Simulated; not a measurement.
**AlPH+ (singlet): inputs that go wrong**

3 inputs are run for AlPH+ (singlet) as typed; the log has to tell whether the result can be used and what must change.

Computed with an electronic-structure code, Gaussian basis. Level: the settings change from run to run.

12 further runs of the same task are left out: 3 that didn't finish, 9 set aside as unsound or not needed.

## (1) The geometry

The geometry is a PBE0/def2-TZVP stationary point (not a proven minimum) of the parent state, kept for this charge and spin.

3 atoms, charge 1, spin multiplicity 1.

Atoms are counted from 1 here; the program's logs count them from 0.

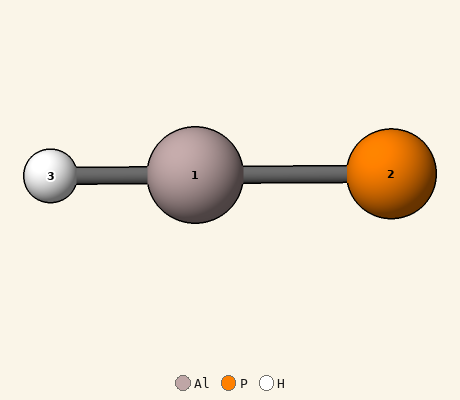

The geometry (aluminium light grey, phosphorus orange, hydrogen white); atoms are numbered from 1 in the order of the file.

Geometry (Å):

```xyz
3
AlHP
Al    0.0000    0.0000    0.1876
P     0.0000    0.0000   -1.9566
H     0.0000    0.0000    1.7690
```

## (2) Attempt 1

in.yaml reads:

```yaml
crystal:
  periodic: [false, false, false]
  atoms:
    - {symbol: Al, position_ang: [0.000000, 0.000000, 0.187600]}
    - {symbol: P, position_ang: [0.000000, 0.000000, -1.956600]}
    - {symbol: H, position_ang: [0.000000, 0.000000, 1.769000]}
basis:
  gaussian: {orbitals: def2-SVP, point_charges: [{charge: -1.00, position_ang: [2.859, -0.277, -0.399]}]}
total_charge: 1
magnetization: {spin_polarized: true, initial_magnetization: 8}
correlation: {method: bccd, electrons: valence, diis_vectors: 12}
scf: {omitted_lower_state_checks: [cluster_reference]}
```

On the command line:

```sh
dft run in.yaml --threads 1 --pin off --events-out ev --progress --plain --max-ram 2393MiB
```

What it wrote:

```text
Functional definition: HF
  name "HF"
  cite "Fock, Z. Phys. 61, 126 (1930) doi:10.1007/BF01340294"
  parent pbe
  exchange = exact_x
  correlation = 0
these checks for a lower state are left out or cut short: cluster_reference
369 factors; integrals over basis functions are off by at most 1.0e-3 eV
mean field evaluation 1: about -15842.4915 eV, gradient 8.3e0 eV
mean field evaluation 2: about -15842.5121 eV, gradient 8.4e0 eV
mean field evaluation 4: about -15843.2934 eV, gradient 6.1e-1 eV
mean field evaluation 8: about -15843.3010 eV, gradient 5.0e-5 eV
mean field -15843.30101221 eV, -582.2305732236 hartree, gradient 1.5e-6 eV, S^2 20.000012; 0 other end points of the search recorded, 0 dependent functions left out
10 core orbitals not correlated: weight in the atoms' cores, before any rotation towards them, 1.000 or more for the frozen orbitals, at most 0.000 for the correlated occupied ones
reference -15843.30101221 eV, -582.2305732236 hartree; 8, 0 occupied and 23, 31 virtual orbitals, 369 factors
second order -0.89538441 eV of doubles, -0.00000000 eV of singles
cycle   1  -1.12254666 eV  change   -2.3e-1 eV  update   3.6e-2
cycle   2  -1.20610054 eV  change   -8.4e-2 eV  update   1.2e-2
cycle   3  -1.20556249 eV  change    5.4e-4 eV  update   2.5e-3
cycle   4  -1.20598754 eV  change   -4.3e-4 eV  update   6.2e-4
cycle   5  -1.20573784 eV  change    2.5e-4 eV  update   1.9e-4
cycle   6  -1.20582316 eV  change   -8.5e-5 eV  update   6.4e-5
cycle   7  -1.20581371 eV  change    9.5e-6 eV  update   2.3e-5
cycle   8  -1.20581005 eV  change    3.7e-6 eV  update   6.9e-6
Total energy: -15844.50682226 eV, -582.2748859255 hartree
Checks for a lower state left out: cluster_reference
```

Run time: 0.39 s. Hardware: 1 thread of Arm Neoverse V2, shared host.

What is wrong: The run converged, which proves nothing about the input. Far too many unpaired electrons are asked for. Its energy belongs to the state of multiplicity 9, not to the singlet that was meant. Fix: set initial_magnetization to that of the wanted state.

## (3) Attempt 2

in.yaml reads:

```yaml
crystal:
  periodic: [false, false, false]
  atoms:
    - {symbol: Al, position_ang: [0.000000, 0.000000, 0.187600]}
    - {symbol: P, position_ang: [0.000000, 0.000000, -1.956600]}
    - {symbol: H, position_ang: [0.000000, 0.000000, 1.769000]}
basis:
  gaussian: {orbitals: 6-31G}
total_charge: 1
magnetization: {spin_polarized: false}
correlation: {method: mp2, frozen_orbitals: {Al: 0}}
scf: {lower_state_search: off}
```

The command is unchanged.

What it wrote:

```text
Functional definition: HF
  name "HF"
  cite "Fock, Z. Phys. 61, 126 (1930) doi:10.1007/BF01340294"
  parent pbe
  exchange = exact_x
  correlation = 0
these checks for a lower state are left out or cut short: stability, starts, cluster_reference, orbital_swaps, neighbouring_geometries, increment
Error: "frozen_orbitals" has no count for P
```

Run time: 0.03 s. Hardware: 1 thread of Arm Neoverse V2, shared host.

**Diagnosis.** The run was refused. The frozen-orbital counts are incomplete or too large. Fix: leave frozen_orbitals out, or give each element a count that its core has.

## (4) Attempt 3

in.yaml reads:

```yaml
crystal:
  periodic: [false, false, false]
  atoms:
    - {symbol: Al, position_ang: [0.000000, 0.000000, 0.187600]}
    - {symbol: P, position_ang: [0.000000, 0.000000, -1.956600]}
    - {symbol: H, position_ang: [0.000000, 0.000000, 1.769000]}
basis:
  gaussian: {orbitals: STO-3G}
total_charge: 1
correlation: {method: sc_nevpt2, electrons: valence, active_space: {window: {electrons: 2, orbitals: 2}, states: [{multiplicity: 1, weights: [1, 1]}], root: 2}}
accuracy: high
```

Launched as before.

What it wrote:

```text
Error: the active space averages no state 2, counted from zero
```

Wall time 0.03 s (1 thread of Arm Neoverse V2, shared host).

**Diagnosis.** The run was refused. The root asked for lies beyond the states averaged. Cure: average more states or name a lower root.

## (5) Summary

```csv
attempt,level,ended,cause,time
1,BCCD on UHF/def2-SVP,converged,far too many unpaired electrons are asked for,0.39 s
2,MP2 on RHF/6-31G,refused,the frozen-orbital counts are incomplete or too large,0.03 s
3,"NEVPT2(2,2)/STO-3G",refused,the root asked for lies beyond the states averaged,0.03 s
```

1 converged, 2 refused. The input that converges on a wrong geometry or spin is the dangerous one: no error points at it, so geometry and ⟨S²⟩ have to be checked.
